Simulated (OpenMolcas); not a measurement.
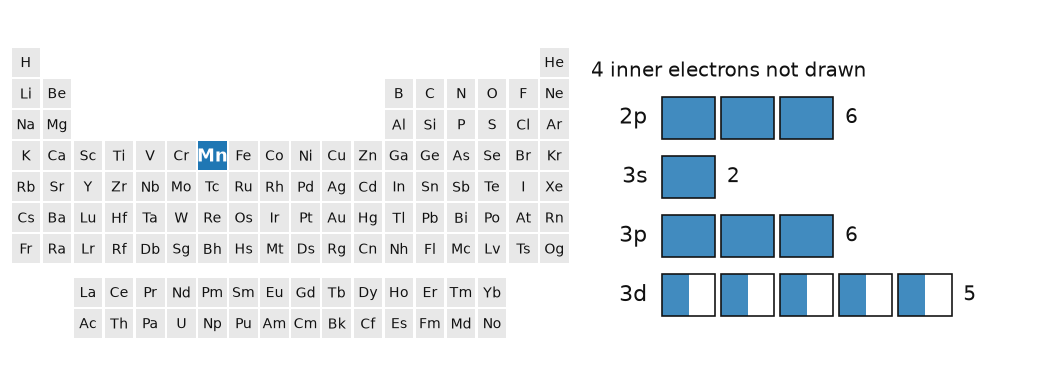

Fig. 1: Left, the place of manganese in the periodic table; right, the outer shells of the leading configuration of the lowest level: a box for each of the 2l + 1 orbitals, shaded by the share of the shell that is filled, with the electron count at the right.

Run report: Mn²⁺, multiconfigurational calculation

System: Mn²⁺, among 6 point charges of −0.65 e at 2.06 Å, trigonal antiprism (D3d), axial distortion 1.13, whose field is part of the energies.
Method: state-averaged SS-CASPT2, IPEA shift 0.25, imaginary shift 0.1 hartree, closed shells 3s 3p correlated, active space 5 electrons in the shell 3d, basis ANO-RCC-VDZP, DKH2 scalar Hamiltonian, spin-orbit coupling by RASSI with atomic mean-field integrals (OpenMolcas).

## Input
```
&GATEWAY
Coord
1

Mn 0.0 0.0 0.0
Basis=ANO-RCC-VDZP
Group=XYZ
NoMove
AngMom=0.0 0.0 0.0
AMFI
XField
3 Angstrom 0
0.000000 1.816355 0.971831 -0.650000
1.573010 -0.908177 0.971831 -0.650000
1.573010 0.908177 -0.971831 -0.650000
&SEWARD
&RASSCF
FileOrb=start.orb
Symmetry=1
Spin=6
nActEl=5 0 0
Inactive=3 6
Ras2=5 0
CIRoot=1 1 1
SDav=1
CIMx=300
Iter=120 100
PrWF=0.3
OrbListing=Nothing
MaxOrb=0
>>> COPY $Project.JobIph JOB001
&RASSCF
FileOrb=start.orb
Symmetry=1
Spin=4
nActEl=5 0 0
Inactive=3 6
Ras2=5 0
CIRoot=24 24 1
SDav=24
CIMx=300
Iter=120 100
PrWF=0.3
OrbListing=Nothing
MaxOrb=0
>>> COPY $Project.JobIph JOB002
&RASSCF
FileOrb=start.orb
Symmetry=1
Spin=2
nActEl=5 0 0
Inactive=3 6
Ras2=5 0
CIRoot=75 75 1
SDav=75
CIMx=300
Iter=120 100
PrWF=0.3
OrbListing=Nothing
MaxOrb=0
>>> COPY $Project.JobIph JOB003
&RASSI
NrOfJobIphs=3 1 24 75
1
1 2 3 4 5 6 7 8 9 10 11 12 13 14 15 16 17 18 19 20 21 22 23 24
1 2 3 4 5 6 7 8 9 10 11 12 13 14 15 16 17 18 19 20 21 22 23 24 25 26 27
28 29 30 31 32 33 34 35 36 37 38 39 40 41 42 43 44 45 46 47 48 49 50 51
52 53 54 55 56 57 58 59 60 61 62 63 64 65 66 67 68 69 70 71 72 73 74 75
IphNames
JOB001
JOB002
JOB003
EJob
SpinOrbit
DIPRint=1.0
SOCoupling=1000.0
Subsets=2
Property=9
'ANGMOM' 1 'ANGMOM' 2 'ANGMOM' 3 'MLTPL  1' 1 'MLTPL  1' 2 'MLTPL  1' 3
'AMFI' 1 'AMFI' 2 'AMFI' 3
SOProperty=3
'ANGMOM' 1 'ANGMOM' 2 'ANGMOM' 3
>>> COPY JOB001 $Project.JobIph
&CASPT2
Multistate=1 1
Frozen=2 3
IPEA=0.25
Imaginary=0.1
MaxIter=60
WThr=0.0 0.3 0.05
PrWF=0.5
NoMix
>>> COPY JOB002 $Project.JobIph
&CASPT2
Multistate=24 1 2 3 4 5 6 7 8 9 10 11 12 13 14 15 16 17 18 19 20 21 22
23 24
NoMult
Frozen=2 3
IPEA=0.25
Imaginary=0.1
MaxIter=60
WThr=0.0 0.3 0.05
PrWF=0.5
NoMix
>>> COPY JOB003 $Project.JobIph
&CASPT2
Multistate=75 1 2 3 4 5 6 7 8 9 10 11 12 13 14 15 16 17 18 19 20 21 22
23 24 25 26 27 28 29 30 31 32 33 34 35 36 37 38 39 40 41 42 43 44 45 46
47 48 49 50 51 52 53 54 55 56 57 58 59 60 61 62 63 64 65 66 67 68 69 70
71 72 73 74 75
NoMult
Frozen=2 3
IPEA=0.25
Imaginary=0.1
MaxIter=60
WThr=0.0 0.3 0.05
PrWF=0.5
NoMix
```

The file start.orb holds starting orbitals from an earlier step. A driver script formed the levels outside the program, from RASSI's spin-orbit matrix and the CASPT2 energies (for multi-state variants, the effective Hamiltonian), averaged over the components of each term or state. The log and the time are those of the CASPT2 step.

Hardware: 1 thread of Arm Neoverse V2, 24 GiB of memory available, shared host.

Launched with:
```bash
OMP_NUM_THREADS=1 MOLCAS_MEM=1689 MOLCAS_PROJECT=a pymolcas a.inp > a.log  # once for each step of the input, in one work folder
```

## Output (extracts)
```
--- CASPT2 ---
Orbital specifications:
      -----------------------

      Symmetry species                           1   2
                                                ag  au
      Frozen orbitals                            2   3
      Inactive orbitals                          1   3
      Active orbitals                            5   0
      Secondary orbitals                         7  13
      Deleted orbitals                           0   0
      Number of basis functions                 15  19
Type of calculation                        SS-CASPT2
      Fock operator                              state-specific
      IPEA shift                                 0.25
      Real shift                                 0.00
      Imaginary shift                            0.10
      The input orbitals will be transformed to quasi-canonical
Reference energy:       -1158.6064883287
      E2 (Non-variational):      -0.3059015499
      Shift correction:          -0.0001293221
      E2 (Variational):          -0.3060308720
      Total energy:           -1158.9125192006
      Residual norm:              0.0000003973
      Reference weight:           0.94799
      Contributions to the CASPT2 correlation energy
      Active & Virtual Only:         -0.0667960548
      One Inactive Excited:          -0.1510670431
      Two Inactive Excited:          -0.0880384520
::    CASPT2 Root  1     Total energy:  -1158.91251920
--- CASPT2 ---
Orbital specifications:
      -----------------------

      Symmetry species                           1   2
                                                ag  au
      Frozen orbitals                            2   3
      Inactive orbitals                          1   3
      Active orbitals                            5   0
      Secondary orbitals                         7  13
      Deleted orbitals                           0   0
      Number of basis functions                 15  19
Type of calculation                        SS-CASPT2
      Fock operator                              state-specific
      IPEA shift                                 0.25
      Real shift                                 0.00
      Imaginary shift                            0.10
      The input orbitals will be transformed to quasi-canonical
Reference energy:       -1158.4640479504
      E2 (Non-variational):      -0.3199868796
      Shift correction:          -0.0001510545
      E2 (Variational):          -0.3201379341
      Total energy:           -1158.7841858845
      Residual norm:              0.0000000866
      Reference weight:           0.94418
      Contributions to the CASPT2 correlation energy
      Active & Virtual Only:         -0.0730306640
      One Inactive Excited:          -0.1581488491
      Two Inactive Excited:          -0.0888073665
Reference energy:       -1158.4640326114
      E2 (Non-variational):      -0.3198407722
      Shift correction:          -0.0001544091
      E2 (Variational):          -0.3199951813
      Total energy:           -1158.7840277927
      Residual norm:              0.0000000991
      Reference weight:           0.94412
      Contributions to the CASPT2 correlation energy
      Active & Virtual Only:         -0.0730433748
      One Inactive Excited:          -0.1581967308
      Two Inactive Excited:          -0.0886006666
::    CASPT2 Root  1     Total energy:  -1158.78418588
::    CASPT2 Root  2     Total energy:  -1158.78402779
::    CASPT2 Root  3     Total energy:  -1158.78407706
::    CASPT2 Root  4     Total energy:  -1158.78257058
::    CASPT2 Root  5     Total energy:  -1158.78238916
::    CASPT2 Root  6     Total energy:  -1158.78195534
::    CASPT2 Root  7     Total energy:  -1158.78159684
::    CASPT2 Root  8     Total energy:  -1158.78125844
::    CASPT2 Root  9     Total energy:  -1158.78107854
::    CASPT2 Root 10     Total energy:  -1158.76739435
::    CASPT2 Root 11     Total energy:  -1158.76742041
::    CASPT2 Root 12     Total energy:  -1158.76405006
::    CASPT2 Root 13     Total energy:  -1158.75741291
::    CASPT2 Root 14     Total energy:  -1158.75758868
::    CASPT2 Root 15     Total energy:  -1158.75552821
::    CASPT2 Root 16     Total energy:  -1158.75172347
::    CASPT2 Root 17     Total energy:  -1158.75171682
::    CASPT2 Root 18     Total energy:  -1158.70110603
::    CASPT2 Root 19     Total energy:  -1158.69778098
::    CASPT2 Root 20     Total energy:  -1158.69775558
::    CASPT2 Root 21     Total energy:  -1158.69533847
::    CASPT2 Root 22     Total energy:  -1158.69613313
::    CASPT2 Root 23     Total energy:  -1158.69320260
::    CASPT2 Root 24     Total energy:  -1158.69327362
--- CASPT2 ---
Orbital specifications:
      -----------------------

      Symmetry species                           1   2
                                                ag  au
      Frozen orbitals                            2   3
      Inactive orbitals                          1   3
      Active orbitals                            5   0
      Secondary orbitals                         7  13
      Deleted orbitals                           0   0
      Number of basis functions                 15  19
Type of calculation                        SS-CASPT2
      Fock operator                              state-specific
      IPEA shift                                 0.25
      Real shift                                 0.00
      Imaginary shift                            0.10
      The input orbitals will be transformed to quasi-canonical
Reference energy:       -1158.4031096062
      E2 (Non-variational):      -0.3202683649
      Shift correction:          -0.0001803510
      E2 (Variational):          -0.3204487159
      Total energy:           -1158.7235583220
      Residual norm:              0.0000005926
      Reference weight:           0.94380
      Contributions to the CASPT2 correlation energy
      Active & Virtual Only:         -0.0711461793
      One Inactive Excited:          -0.1664558357
      Two Inactive Excited:          -0.0826663498
Reference energy:       -1158.4027690015
      E2 (Non-variational):      -0.3203620951
      Shift correction:          -0.0001684261
      E2 (Variational):          -0.3205305212
      Total energy:           -1158.7232995227
      Residual norm:              0.0000009118
      Reference weight:           0.94369
      Contributions to the CASPT2 correlation energy
      Active & Virtual Only:         -0.0711310047
      One Inactive Excited:          -0.1668266338
      Two Inactive Excited:          -0.0824044566
::    CASPT2 Root  1     Total energy:  -1158.72355832
::    CASPT2 Root  2     Total energy:  -1158.72329952
::    CASPT2 Root  3     Total energy:  -1158.72347461
::    CASPT2 Root  4     Total energy:  -1158.72300800
::    CASPT2 Root  5     Total energy:  -1158.72244302
::    CASPT2 Root  6     Total energy:  -1158.72243909
::    CASPT2 Root  7     Total energy:  -1158.72240427
::    CASPT2 Root  8     Total energy:  -1158.72224946
::    CASPT2 Root  9     Total energy:  -1158.72165749
::    CASPT2 Root 10     Total energy:  -1158.72141560
::    CASPT2 Root 11     Total energy:  -1158.72156304
::    CASPT2 Root 12     Total energy:  -1158.72150689
::    CASPT2 Root 13     Total energy:  -1158.72006556
::    CASPT2 Root 14     Total energy:  -1158.71398667
::    CASPT2 Root 15     Total energy:  -1158.71311970
::    CASPT2 Root 16     Total energy:  -1158.71315607
::    CASPT2 Root 17     Total energy:  -1158.71124217
::    CASPT2 Root 18     Total energy:  -1158.71128820
::    CASPT2 Root 19     Total energy:  -1158.70615860
::    CASPT2 Root 20     Total energy:  -1158.70301723
::    CASPT2 Root 21     Total energy:  -1158.70392153
::    CASPT2 Root 22     Total energy:  -1158.70382157
::    CASPT2 Root 23     Total energy:  -1158.70112803
::    CASPT2 Root 24     Total energy:  -1158.69857922
::    CASPT2 Root 25     Total energy:  -1158.69865093
::    CASPT2 Root 26     Total energy:  -1158.68775160
::    CASPT2 Root 27     Total energy:  -1158.68761672
::    CASPT2 Root 28     Total energy:  -1158.68788975
::    CASPT2 Root 29     Total energy:  -1158.68465972
::    CASPT2 Root 30     Total energy:  -1158.68470442
```

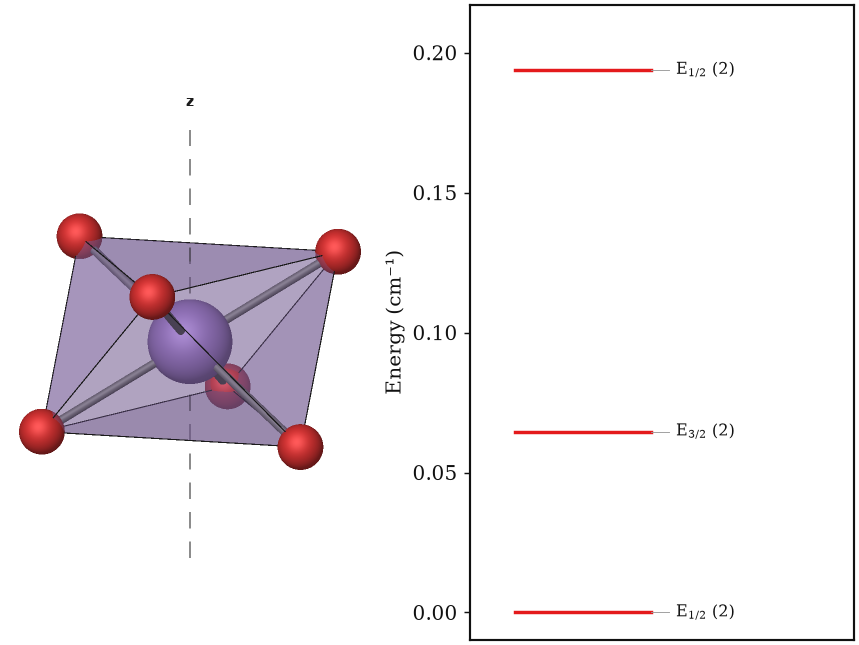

Fig. 2: Mn²⁺ (3d⁵) among 6 point charges of −0.65 e at 2.06 Å, arranged as: trigonal antiprism (D3d), axial distortion 1.13, with its levels. Labels give the representation in O, Td, D4 or D3 as the site allows (double group for half-integer spin) where it could be assigned and, in brackets, the degeneracy; spin-free states, where drawn, share the zero of the spin-orbit levels. The ground level is E₁/₂, a Kramers doublet, 100 % from states of spin multiplicity 6. Its principal g values are 2.00, 6.01 and 6.01, easy-plane. The next level lies at 0.065 cm⁻¹ (E₃/₂).

## Results in brief

| quantity | value |
| --- | --- |
| outcome | converged |
| energy of the lowest spin-free term | −1158.91252 hartree |
| energy of the lowest spin-orbit level | −1158.91260 hartree |
| CASPT2 correlation energy | −0.3060 hartree |
| largest spread among components of a term | 63.8 cm⁻¹ |
| lowest reference weight | 0.934 |
| wall time | 5.6 s |

## Notes

The components of ²E, which symmetry makes degenerate, are split by 64 cm⁻¹ in CASPT2. This is an artefact; the levels of such states rest on averages and are uncertain by about as much. Limits: point charges lack covalency, field too small at true ligand charges; small active space favours high spin, ground spin may be wrong.
